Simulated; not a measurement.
# Which axis? Three views of Ga₃Cl₇

Ga₃Cl₇, orthorhombic, space group Pna2₁ (No. 33), a = 11.997 Å, b = 8.778 Å and c = 10.904 Å. The picture shows the structure after relaxing cell and atoms with r²SCAN.

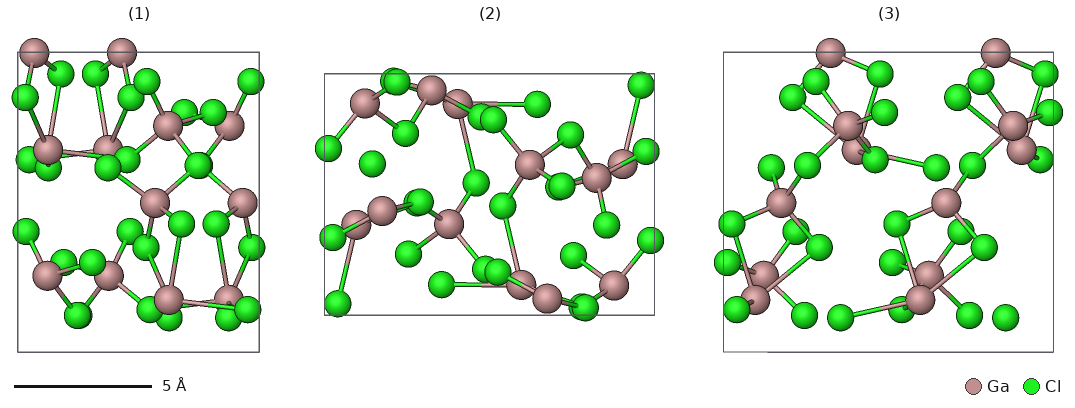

**Panel (1) looks down which axis?** Down a: its outline is spanned by b and c (8.78 by 10.90 Å), which the scale bar confirms.

**Panel (2) looks down which axis?** Down c: its outline is spanned by a and b (12.00 by 8.78 Å), which the scale bar confirms.

**Panel (3) looks down which axis?** Down b: its outline is spanned by a and c (12.00 by 10.90 Å), which the scale bar confirms.

The run says nothing on whether this crystal structure is the stable one.

The run (cell relaxation, r2SCAN, Ga3Cl7, 40 atoms, k-mesh 3×3×3, cutoff 500 eV) took 29 min on 4 threads of Arm Neoverse V1, shared host.
